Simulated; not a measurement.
**Al2Cu: geometry relaxation (part 1 of 2)**

The run: geometry relaxation of Al2Cu (I4/mmm, 3 atoms in the cell). Method and program: DFT r2SCAN, scalar-relativistic, plane waves, PAW, no spin polarisation.

The structure derives from a Materials Project entry. Figures and captions count atoms from 1; the log counts them from 0 in places.

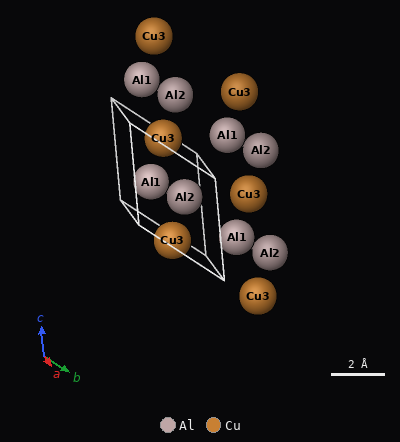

**Figure 1.** The input geometry (spheres-only view of the cell of the calculation, repeated 1 × 2 × 2, seen slightly off an axis; atoms are numbered from 1 in the order of the input).

### The input
```yaml
crystal:
  lattice:
    - [-2.0303375, 2.0303375, 2.851094]
    - [2.0303375, -2.0303375, 2.851094]
    - [2.0303375, 2.0303375, -2.851094]
  atoms:
    - { symbol: Al, position: [0.75, 0.25, 0.5] }
    - { symbol: Al, position: [0.25, 0.75, 0.5] }
    - { symbol: Cu, position: [0.5, 0.5, 0.0] }
basis:
  ecutwfc: 500
kpoints:
  mp_grid: { grid: [14, 14, 14] }
hamiltonian:
  xc: r2scan
scf:
  occupations: { method: gaussian, width: 0.1 }
output:
  forces: true
  stress: true
  eigenvalues: true
  write_density: true
  write_potential: true
  elf: true
  volumetric_format: npy
relax:
  adjacent_minimum: "off"
  f_tol: 0.005
  max_steps: 80
  cell: { stress_tol: 0.05 }
```

Hardware: 1 thread of Arm Neoverse V1, 24 GiB of memory available, shared host.

Launched with:
```bash
dft run input.yaml --threads 1 --pin off --max-ram 2560MiB --backend cpu --events-out ev --progress --plain --runs-dir out
```

### The program's output
```
Engine: dft, aarch64-unknown-linux-gnu
Pseudopotentials: kind: paw
Pseudopotential: Al, paw, valence charge 3, recommended cutoff 500 eV (meta_gga), Al.paw
Pseudopotential: Cu, paw, valence charge 19, recommended cutoff 500 eV (meta_gga), Cu.paw
Functional definition: r2SCAN
  parameter k0 = 0.174
  parameter k1 = 0.065
  parameter a1 = 4.9479
  exchange = r2scan_x(k0 = k0, k1 = k1, a1 = a1)
  correlation = r2scan_c
Crystal: 3 atoms, lattice volume = 47.012 Å³
Basis set: ecut = 500 eV, 1243 PW (Γ), exchange–correlation on 120×120×120 points (64 copies of the dense FFT grid, shifted against one another)
Bands: 17, of which v1, the nominal top of the filled ones, is band 13 counted from 1 (12 counted from 0)
Symmetry: 16 space group operations
Space group: I4/mmm (ITA 139), of the structure as read, at distance tolerance 3.6e-5 Å
k-points: 244 of 2744
Non-local potential: Al, projectors of the file, l = 0: 2, l = 1: 2, l = 2: 1
Non-local potential: Cu, projectors of the file, l = 0: 3, l = 1: 2, l = 2: 3, l = 3: 1
PAW form: soft (Blöchl's): semilocal exchange-correlation on the pseudo side does not see the compensation charge
PAW frozen core: Al, regenerated for the run's functional (the file was generated under x = pbe(κ = 0.804, μ = 0.2195149727645171), c = pbe(β = 0.06672455060314922))
PAW frozen core: Cu, regenerated for the run's functional (the file was generated under x = pbe(κ = 0.804, μ = 0.2195149727645171), c = pbe(β = 0.06672455060314922))
PAW one-centre angular grid: Al, 302 points (default); XC on 160 Gauss nodes
PAW one-centre angular grid: Cu, 590 points (default); XC on 160 Gauss nodes
Initial density: superposition of atomic densities (neutral atoms: chi_scale 0, normalization atom), corrected by the library's trained network
Initial wavefunctions: pseudopotential atomic-orbital guess
Functional: x = r2scan, c = r2scan; τ floored in thin density (d = 2e-4 eV/Å³)
SCF iter   1: F=—  HF=-7712.690882 eV  |F-HF|=—  |Δ(HF+E_count)|=         —  Δρ=2.29e-2  dr2=1.77e-1  dr2_τ=1.14e-2  ethr=1.77e-3  ⟨swp⟩=5.2  Hψ=21157  notcnv=0
preconditioner: auto → Kerker (q_TF=auto, 2.456 Å⁻¹)  [metal: Δε(μ)=0.007 eV  Ē_g=9.156 eV  σ=0.100 eV  W_gap=0.04  n_scr=14 (ndim 8)  ℏωp=22.3 eV  f_vac=0.001  D(μ)=0.93/eV (n_scr^D=0)]
SCF iter   2: F=—  HF=-7712.720952 eV  |F-HF|=—  |Δ(HF+E_count)|=   3.01e-2  Δρ=1.84e-2  dr2=7.97e-2  dr2_τ=8.81e-4  ethr=7.07e-4  ⟨swp⟩=2.0  Hψ=8871  notcnv=0  defer=76
SCF iter   3: F=—  HF=-7712.696273 eV  |F-HF|=—  |Δ(HF+E_count)|=   2.47e-2  Δρ=4.40e-3  dr2=1.18e-2  dr2_τ=2.84e-5  ethr=3.19e-4  ⟨swp⟩=2.0  Hψ=6886  notcnv=0  defer=76
SCF iter   4: F=—  HF=-7712.693294 eV  |F-HF|=—  |Δ(HF+E_count)|=   2.98e-3  Δρ=1.40e-3  dr2=5.85e-4  dr2_τ=8.38e-6  ethr=4.71e-5  ⟨swp⟩=1.0  Hψ=6101  notcnv=0  defer=75
SCF iter   5: F=—  HF=-7712.693411 eV  |F-HF|=—  |Δ(HF+E_count)|=   1.17e-4  Δρ=5.51e-4  dr2=1.65e-4  dr2_τ=8.32e-7  ethr=2.34e-6  ⟨swp⟩=2.0  Hψ=5467  notcnv=0  defer=75
SCF iter   6: F=—  HF=-7712.693392 eV  |F-HF|=—  |Δ(HF+E_count)|=   1.83e-5  Δρ=2.43e-4  dr2=3.40e-5  dr2_τ=1.03e-7  ethr=6.58e-7  ⟨swp⟩=2.0  Hψ=6156  notcnv=0  defer=75
SCF iter   7: F=—  HF=-7712.693393 eV  |F-HF|=—  |Δ(HF+E_count)|=   4.78e-7  Δρ=7.66e-5  dr2=3.57e-6  dr2_τ=1.00e-8  ethr=1.36e-7  ⟨swp⟩=1.0  Hψ=4126  notcnv=0  defer=75
SCF iter   8: F=—  HF=-7712.693393 eV  |F-HF|=—  |Δ(HF+E_count)|=   1.32e-7  Δρ=1.52e-5  dr2=1.82e-7  dr2_τ=7.15e-10  ethr=1.43e-8  ⟨swp⟩=2.0  Hψ=5865  notcnv=0  defer=75
SCF iter   9: F=-7712.693393 eV  HF=-7712.693393 eV  |F-HF|=2.37e-9  |Δ(HF+E_count)|=   2.68e-8  Δρ=2.88e-6  dr2=5.13e-9  dr2_τ=4.21e-11  ethr=4.00e-10  ⟨swp⟩=8.6  Hψ=22814  notcnv=0
SCF 1 converged in 9 iterations: F = -7712.693393 eV  dr2 = 5.13e-9
  greatest PAW one-centre occupation: 1.000 electrons in one spin orbital (limit 2), on the Cu atom at site 2 (counted from 0), in its partial waves of l = 0
relax step   1: F+E_penalty+E_count = -7712.69339262 eV  Δ(F+E_penalty+E_count) = +0.000e0 eV  max|allowed force component| = 2.313e-18 eV/Å  Δτ_max = 0.0000 Å  P = +0.291 GPa  Ω = 47.012 Å³  (9 SCF iters, dr2 threshold 1.00e-7 eV, accepted)
Crystal: 3 atoms, lattice volume = 47.102 Å³
Initial density: handed on by an earlier stage of this run
Initial wavefunctions: those handed on with the density
iter 1 solved again at ethr=7.78e-7 eV; its pass at ethr=3.10e-3 eV (dr2=1.94e-4 eV) is discarded
SCF iter   1: F=—  HF=-7712.693586 eV  |F-HF|=—  |Δ(HF+E_count)|=         —  Δρ=7.10e-4  dr2=1.68e-4  dr2_τ=2.99e-4  ethr=7.78e-7  ⟨swp⟩=2.0  Hψ=23317  notcnv=0
preconditioner: auto → Kerker (q_TF=auto, 2.455 Å⁻¹)  [metal: Δε(μ)=0.038 eV  Ē_g=8.962 eV  σ=0.100 eV  W_gap=0.21  n_scr=14 (ndim 8)  ℏωp=22.3 eV  f_vac=0.000  D(μ)=0.93/eV (n_scr^D=0)]
SCF iter   2: F=—  HF=-7712.694002 eV  |F-HF|=—  |Δ(HF+E_count)|=   4.16e-4  Δρ=6.42e-4  dr2=1.02e-4  dr2_τ=1.06e-6  ethr=6.71e-7  ⟨swp⟩=2.0  Hψ=7188  notcnv=0
SCF iter   3: F=—  HF=-7712.693978 eV  |F-HF|=—  |Δ(HF+E_count)|=   2.42e-5  Δρ=1.77e-4  dr2=1.50e-5  dr2_τ=1.41e-7  ethr=4.09e-7  ⟨swp⟩=2.1  Hψ=5833  notcnv=0
SCF iter   4: F=—  HF=-7712.693981 eV  |F-HF|=—  |Δ(HF+E_count)|=   3.09e-6  Δρ=9.08e-5  dr2=2.64e-6  dr2_τ=5.25e-8  ethr=6.01e-8  ⟨swp⟩=2.0  Hψ=6201  notcnv=0
SCF iter   5: F=—  HF=-7712.693980 eV  |F-HF|=—  |Δ(HF+E_count)|=   1.98e-7  Δρ=4.45e-5  dr2=6.79e-7  dr2_τ=3.15e-9  ethr=1.05e-8  ⟨swp⟩=1.0  Hψ=4148  notcnv=0
SCF iter   6: F=-7712.693980 eV  HF=-7712.693980 eV  |F-HF|=1.97e-9  |Δ(HF+E_count)|=   2.62e-8  Δρ=6.00e-6  dr2=2.12e-8  dr2_τ=2.30e-10  ethr=1.20e-9  ⟨swp⟩=9.3  Hψ=27795  notcnv=0
SCF 2 converged in 6 iterations: F = -7712.693980 eV  dr2 = 2.12e-8
relax step   2: F+E_penalty+E_count = -7712.69398041 eV  Δ(F+E_penalty+E_count) = -5.878e-4 eV  max|allowed force component| = 3.469e-18 eV/Å  Δτ_max = 0.0000 Å  P = +0.080 GPa  Ω = 47.102 Å³  energy of the carried Pulay correction = -1.544e-5 eV  (6 SCF iters, dr2 threshold 3.00e-7 eV, accepted)
Crystal: 3 atoms, lattice volume = 47.135 Å³
iter 1 solved again at ethr=9.95e-8 eV; its pass at ethr=3.10e-3 eV (dr2=2.49e-5 eV) is discarded
SCF iter   1: F=—  HF=-7712.693979 eV  |F-HF|=—  |Δ(HF+E_count)|=         —  Δρ=2.58e-4  dr2=2.19e-5  dr2_τ=1.74e-5  ethr=9.95e-8  ⟨swp⟩=2.0  Hψ=23057  notcnv=0
preconditioner: auto → Kerker (q_TF=auto, 2.455 Å⁻¹)  [metal: Δε(μ)=0.053 eV  Ē_g=8.954 eV  σ=0.100 eV  W_gap=0.29  n_scr=14 (ndim 8)  ℏωp=22.3 eV  f_vac=0.000  D(μ)=0.93/eV (n_scr^D=0)]
SCF iter   2: F=—  HF=-7712.694003 eV  |F-HF|=—  |Δ(HF+E_count)|=   2.47e-5  Δρ=2.28e-4  dr2=1.25e-5  dr2_τ=1.30e-7  ethr=8.78e-8  ⟨swp⟩=2.0  Hψ=6958  notcnv=0
SCF iter   3: F=—  HF=-7712.694000 eV  |F-HF|=—  |Δ(HF+E_count)|=   3.35e-6  Δρ=4.99e-5  dr2=1.24e-6  dr2_τ=1.05e-8  ethr=5.02e-8  ⟨swp⟩=2.1  Hψ=5898  notcnv=0
SCF iter   4: F=—  HF=-7712.694000 eV  |F-HF|=—  |Δ(HF+E_count)|=   9.80e-8  Δρ=2.29e-5  dr2=1.64e-7  dr2_τ=3.54e-9  ethr=4.95e-9  ⟨swp⟩=2.0  Hψ=5850  notcnv=0
SCF iter   5: F=—  HF=-7712.694000 eV  |F-HF|=—  |Δ(HF+E_count)|=   3.28e-8  Δρ=1.53e-5  dr2=7.33e-8  dr2_τ=3.37e-10  ethr=2.85e-10  ⟨swp⟩=7.2  Hψ=21502  notcnv=0
SCF iter   6: F=-7712.694000 eV  HF=-7712.694000 eV  |F-HF|=5.13e-10  |Δ(HF+E_count)|=   3.74e-9  Δρ=3.00e-6  dr2=4.46e-9  dr2_τ=4.67e-11  ethr=2.85e-10  ⟨swp⟩=7.3  Hψ=22089  notcnv=0
SCF 3 converged in 6 iterations: F = -7712.694000 eV  dr2 = 4.46e-9
relax step   3: F+E_penalty+E_count = -7712.69400003 eV  Δ(F+E_penalty+E_count) = -1.962e-5 eV  max|allowed force component| = 4.626e-18 eV/Å  Δτ_max = 0.0000 Å  P = +0.004 GPa  Ω = 47.135 Å³  energy of the carried Pulay correction = -2.118e-5 eV  (6 SCF iters, dr2 threshold 7.13e-8 eV, accepted)
Initial wavefunctions: pseudopotential atomic-orbital guess (no wavefunctions were taken with the density)
iter 1 solved again at ethr=3.89e-8 eV; its pass at ethr=3.10e-3 eV (dr2=9.74e-6 eV) is discarded
SCF iter   1: F=—  HF=-7712.694008 eV  |F-HF|=—  |Δ(HF+E_count)|=         —  Δρ=6.53e-5  dr2=4.29e-8  dr2_τ=1.36e-8  ethr=3.89e-8  ⟨swp⟩=3.0  Hψ=32166  notcnv=0
preconditioner: auto → Kerker (q_TF=auto, 2.455 Å⁻¹)  [metal: Δε(μ)=0.053 eV  Ē_g=8.953 eV  σ=0.100 eV  W_gap=0.29  n_scr=14 (ndim 8)  ℏωp=22.3 eV  f_vac=0.000  D(μ)=0.93/eV (n_scr^D=0)]
SCF iter   2: F=—  HF=-7712.694020 eV  |F-HF|=—  |Δ(HF+E_count)|=   1.25e-5  Δρ=3.38e-5  dr2=2.77e-8  dr2_τ=7.27e-8  ethr=1.71e-10  ⟨swp⟩=2.0  Hψ=6194  notcnv=0
SCF iter   3: F=—  HF=-7712.694025 eV  |F-HF|=—  |Δ(HF+E_count)|=   4.31e-6  Δρ=1.15e-5  dr2=1.57e-8  dr2_τ=5.17e-9  ethr=1.11e-10  ⟨swp⟩=2.0  Hψ=6174  notcnv=0
SCF iter   4: F=—  HF=-7712.694025 eV  |F-HF|=—  |Δ(HF+E_count)|=   3.13e-7  Δρ=1.15e-6  dr2=2.70e-10  dr2_τ=6.40e-11  ethr=6.29e-11  ⟨swp⟩=2.3  Hψ=6601  notcnv=0
SCF iter   5: F=—  HF=-7712.694025 eV  |F-HF|=—  |Δ(HF+E_count)|=   3.74e-9  Δρ=9.81e-7  dr2=3.15e-10  dr2_τ=5.26e-12  ethr=1.08e-12  ⟨swp⟩=2.2  Hψ=6699  notcnv=0
SCF iter   6: F=-7712.694025 eV  HF=-7712.694025 eV  |F-HF|=1.57e-10  |Δ(HF+E_count)|=  1.01e-10  Δρ=2.54e-7  dr2=2.09e-11  dr2_τ=2.99e-12  ethr=1.00e-12  ⟨swp⟩=4.2  Hψ=18452  notcnv=0
SCF 4 converged in 6 iterations: F = -7712.694025 eV  dr2 = 2.09e-11
relax step   4: F+E_penalty+E_count = -7712.69402488 eV  Δ(F+E_penalty+E_count) = -2.485e-5 eV  max|allowed force component| = 2.313e-18 eV/Å  Δτ_max = 0.0000 Å  P = +0.004 GPa  Ω = 47.135 Å³  stress off target by 7.51e-3 GPa  SCF on the basis re-selected at this cell (its energy is not comparable with the rows above)  (6 SCF iters)
```

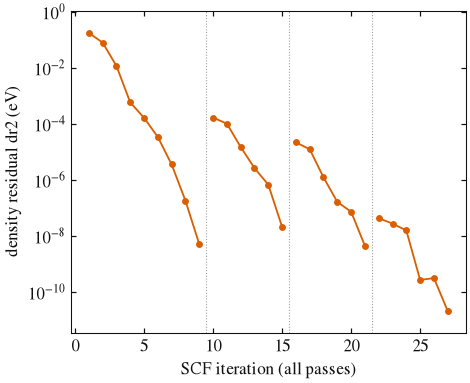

**Figure 2.** Convergence of the self-consistent field: density residual dr2 against the SCF iteration. The dotted lines part the SCF passes of the relaxation: geometry steps, rejected trials and re-solves on a re-selected basis. The passes take 9, 6, 6 and 6 iterations.

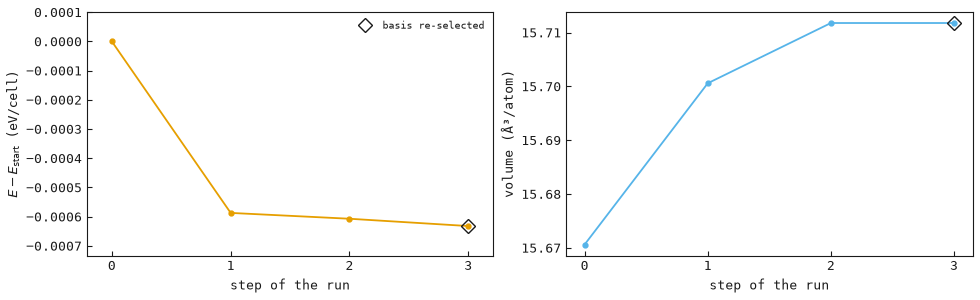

**Figure 3.** Progress of the relaxation, step by step (the first geometry is step 0 here and step 1 in the log).

Run time: the r2SCAN cell relaxation behind this (3 atoms in its input) took 1.8 min of wall time on one thread of Arm Neoverse V1. The machine was shared with other jobs. The program was a development build.
